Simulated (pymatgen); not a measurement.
# Reading strain from powder lines: InS

InS in the orthorhombic space group Pnnm; a = 4.443 Å, b = 10.642 Å and c = 3.940 Å. Kinematic patterns for Cu Kα₁ radiation (1.5406 Å), computed for this cell and for copies with all axes scaled by −2.0 % and +1.0 %.

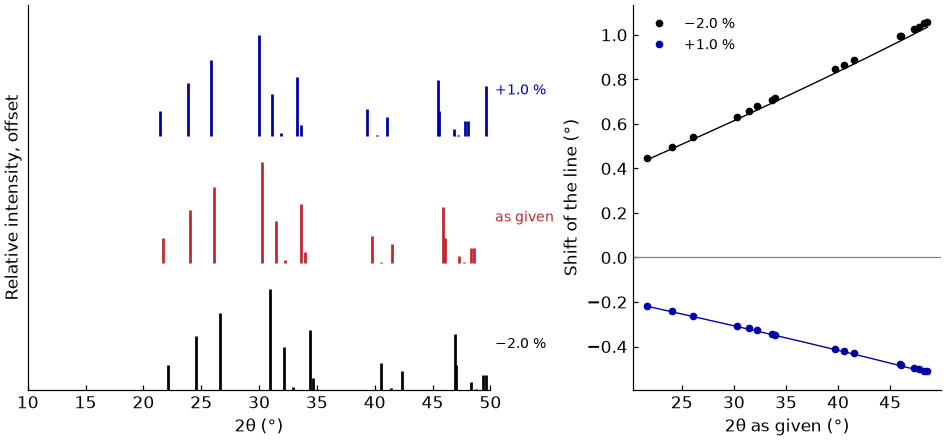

When every axis shrinks by 2.0 %, (110) at 21.66° moves by 0.45° and (051) at 48.58° by 1.06°. Differentiating Bragg's law gives Δ(2θ) = −2 tan θ · Δd/d (the curves on the right), so the same strain shifts lines at high angles most. That's why lattice constants are best taken from them.

Wall times of the underlying runs (pymatgen, X-ray powder pattern, InS): 3 runs, 1.1 to 1.2 s each, on 1 thread of Intel Xeon 6975P-C (Granite Rapids), shared host.
